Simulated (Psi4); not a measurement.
**CH2Cl2 (dichloromethane): PBE0/aug-cc-pVDZ**

Aim: the vertical ionisation energy of CH2Cl2 (dichloromethane) at PBE0/aug-cc-pVDZ, from 2 runs. 

Program for the calculation: Psi4 1.11.

**Experimental background.**

From NIST CCCBDB, for the gas: dipole moment 1.6 D.

How close the calculation comes is told below.

## Step 1: The structure to begin with

CH2Cl2 has 5 atoms, charge 0, and is taken as a singlet. SMILES: `ClCCl`. The shape is that of a PBE0-D4/def2-TZVP optimisation.

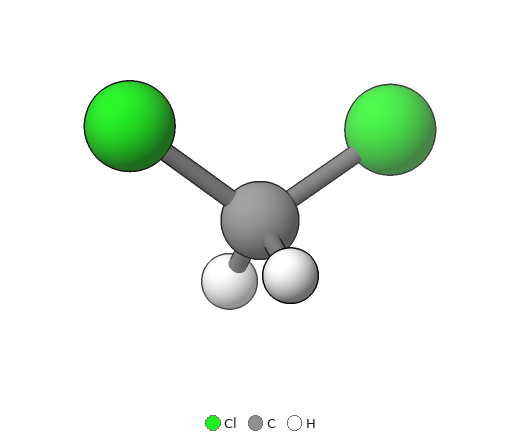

Viewed from a chosen angle; chlorine green, carbon grey, hydrogen white.

## Step 2: A single-point energy at PBE0/aug-cc-pVDZ

ch2cl2.json

```json
{
  "schema_name": "qcschema_input",
  "schema_version": 1,
  "molecule": {
    "schema_name": "qcschema_molecule",
    "schema_version": 2,
    "symbols": ["Cl", "C", "Cl", "H", "H"],
    "geometry": [3.08167088, -0.63999355, 0.50145772, -0.19103241, -0.15622366, 0.11884488, -0.89614592, 2.42725872, -1.8609267, -0.99212511, -1.84569551, -0.72582491, -1.00232963, 0.21467289, 1.9664679],
    "molecular_charge": 0,
    "molecular_multiplicity": 1,
    "fix_symmetry": "c1",
    "fix_com": true,
    "fix_orientation": true
  },
  "driver": "energy",
  "model": {
    "method": "pbe0",
    "basis": "aug-cc-pVDZ"
  },
  "keywords": {
    "puream": true,
    "e_convergence": 1e-09,
    "d_convergence": 1e-08,
    "scf_type": "pk",
    "dft_radial_points": 99,
    "dft_spherical_points": 590
  }
}
```

Command:

```console
$ psi4 --qcschema ch2cl2.json -n 1 --memory 1600MB
```

stdout:

```text
[...]
  Running in c1 symmetry.
[...]
  Nuclear repulsion =  134.840211887905980
[...]
  Multiplicity = 1
[...]
  Nalpha       = 21
  Nbeta        = 21
[...]
    Number of basis functions: 95
[...]
   @RKS iter   1:  -959.28211347586841   -5.07773e-02   4.29258e-03 ADIIS/DIIS
[...]
   @RKS iter  10:  -959.37144495275538   -3.41061e-13   1.47982e-09 DIIS
[...]
    Orbital Energies [Eh]
    ---------------------
    Doubly Occupied:
       1A   -101.733656     2A   -101.733656     3A    -10.359261
       4A     -9.549244     5A     -9.549219     6A     -7.284110
       7A     -7.284108     8A     -7.274214     9A     -7.274213
      10A     -7.273784    11A     -7.273783    12A     -0.940158
      13A     -0.858163    14A     -0.689551    15A     -0.517115
      16A     -0.484563    17A     -0.468985    18A     -0.349180
      19A     -0.346961    20A     -0.328580    21A     -0.321741
[...]
  @RKS Final Energy:  -959.37144495275538
   => Energetics <=
    Nuclear Repulsion Energy =            134.8402118879059799
    One-Electron Energy =               -1591.3333444551763023
    Two-Electron Energy =                 544.1939853591450174
    DFT Exchange-Correlation Energy =     -47.0722977446300490
    Empirical Dispersion Energy =           0.0000000000000000
    VV10 Nonlocal Energy =                  0.0000000000000000
    Total Energy =                       -959.3714449527553825
[...]
 Multipole Moments:
 ------------------------------------------------------------------------------------
     Multipole            Electronic (a.u.)      Nuclear  (a.u.)        Total (a.u.)
 ------------------------------------------------------------------------------------
 L = 1.  Multiply by 2.5417464519 to convert [e a0] to [Debye]
 Dipole X            :        -34.4732842           34.0132751           -0.4600091
 Dipole Y            :        -28.1913332           27.8151433           -0.3761899
 Dipole Z            :         21.4434095          -21.1572604            0.2861491
 Magnitude           :                                                    0.6595518
[...]
```

The result, in JSON:

```text
{
 "driver": "energy",
 "model": {
  "method": "pbe0",
  "basis": "aug-cc-pVDZ"
 },
 "success": true,
 "return_result": -959.3714449527554,
 "properties": {
  "calcinfo_nbasis": 95,
  "calcinfo_nmo": 95,
  "calcinfo_nalpha": 21,
  "calcinfo_nbeta": 21,
  "calcinfo_natom": 5,
  "nuclear_repulsion_energy": 134.84021188790598,
  "return_energy": -959.3714449527554,
  "scf_one_electron_energy": -1591.3333444551763,
  "scf_two_electron_energy": 544.193985359145,
  "scf_xc_energy": -47.07229774463005,
  "scf_dipole_moment": [-0.46000910941439344, -0.37618988485211347, 0.2861491103650593],
  "scf_total_energy": -959.3714449527554,
  "scf_iterations": 10
 }
}
```

Wall time 16 s (1 thread of Intel Xeon 6975P-C (Granite Rapids), shared host); peak memory 0.84 GiB.

## Step 3: The doublet cation, same level

calc.dat

```
memory 1600 mb

molecule m {
  1 2
  Cl
  C 1 r2
  Cl 2 r3 1 a3
  H 2 r4 1 a4 3 d4
  H 2 r5 4 a5 1 d5

  r2 = 1.762328
  r3 = 1.762332
  a3 = 112.89516
  r4 = 1.08572
  a4 = 108.14232
  d4 = 119.60839
  r5 = 1.085714
  a5 = 111.42011
  d5 = -118.72019
  symmetry c1
}

set {
  basis aug-cc-pVDZ
  reference uks
  puream true
  e_convergence 1e-09
  d_convergence 1e-08
  scf_type pk
  dft_radial_points 99
  dft_spherical_points 590
  maxiter 100
}

energy_value, wavefunction = energy("pbe0", return_wfn=True)
print_variables()
```

Command:

```console
$ psi4 -n 1 calc.dat calc.out
```

calc.out:

```text
[...]
  Running in c1 symmetry.
[...]
  Nuclear repulsion =  134.840205172745982
[...]
  Multiplicity = 2
[...]
  Nalpha       = 21
  Nbeta        = 20
[...]
    Number of basis functions: 95
[...]
   @UKS iter   1:  -958.87406082905238    3.57275e-01   4.11302e-03 DIIS/ADIIS
[...]
   @UKS iter  16:  -958.95414668672061    1.77351e-11   1.33599e-09 DIIS
[...]
   @S^2 Observed:                7.569965940E-01
[...]
    Orbital Energies [Eh]
    ---------------------
    Alpha Occupied:
       1A   -102.041313     2A   -102.041312     3A    -10.598100
       4A     -9.852749     5A     -9.852722     6A     -7.590324
       7A     -7.590321     8A     -7.582400     9A     -7.582399
      10A     -7.573552    11A     -7.573551    12A     -1.218846
      13A     -1.148078    14A     -0.942742    15A     -0.754176
      16A     -0.752522    17A     -0.734481    18A     -0.633218
      19A     -0.630986    20A     -0.615796    21A     -0.580538
    Alpha Virtual:
      22A     -0.255196    23A     -0.206578    24A     -0.163389
      25A     -0.123480    26A     -0.107766    27A     -0.103664
[...]
  @UKS Final Energy:  -958.95414668672061
   => Energetics <=
    Nuclear Repulsion Energy =            134.8402051727459821
    One-Electron Energy =               -1579.5364483589123665
    Two-Electron Energy =                 532.5463166373391459
    DFT Exchange-Correlation Energy =     -46.8042201378934166
    Empirical Dispersion Energy =           0.0000000000000000
    VV10 Nonlocal Energy =                  0.0000000000000000
    Total Energy =                       -958.9541466867206054
[...]
 Multipole Moments:
 ------------------------------------------------------------------------------------
     Multipole            Electronic (a.u.)      Nuclear  (a.u.)        Total (a.u.)
 ------------------------------------------------------------------------------------
 L = 1.  Multiply by 2.5417464519 to convert [e a0] to [Debye]
 Dipole X            :         -0.0000081            0.0000106            0.0000026
 Dipole Y            :         -1.8798693            2.4712218            0.5913525
 Dipole Z            :         -1.2467301            1.6389198            0.3921896
 Magnitude           :                                                    0.7095847
[...]
```

Wall time 26 s (1 thread of Intel Xeon 6975P-C (Granite Rapids), shared host); peak memory 0.86 GiB.

## Step 4: Results

At PBE0/aug-cc-pVDZ:

| quantity | value |
| --- | --- |
| singlet CH2Cl2: total energy | -959.37144 Eh |
| singlet CH2Cl2: dipole moment | 1.68 D |
| singlet CH2Cl2: HOMO energy | -8.76 eV |
| singlet CH2Cl2: LUMO energy | -0.42 eV |
| singlet CH2Cl2: HOMO–LUMO gap | 8.33 eV |
| doublet cation: total energy | -958.95415 Eh |
| doublet cation: HOMO energy (highest over α and β) | -15.60 eV |
| doublet cation: LUMO energy (lowest over α and β) | -13.79 eV |
| doublet cation: ⟨S²⟩ | 0.757 |
| vertical ionisation energy (to the doublet cation) | 11.355 eV |

**Reading.** The vertical ionisation energy comes to 11.36 eV (1096 kJ/mol). −ε(HOMO) before ionisation, 8.76 eV, is 2.60 eV below this ionisation energy. At PBE0/aug-cc-pVDZ: The measured dipole moment is 1.60 D (NIST CCCBDB); the computed value is 0.08 D (5 %) too high.
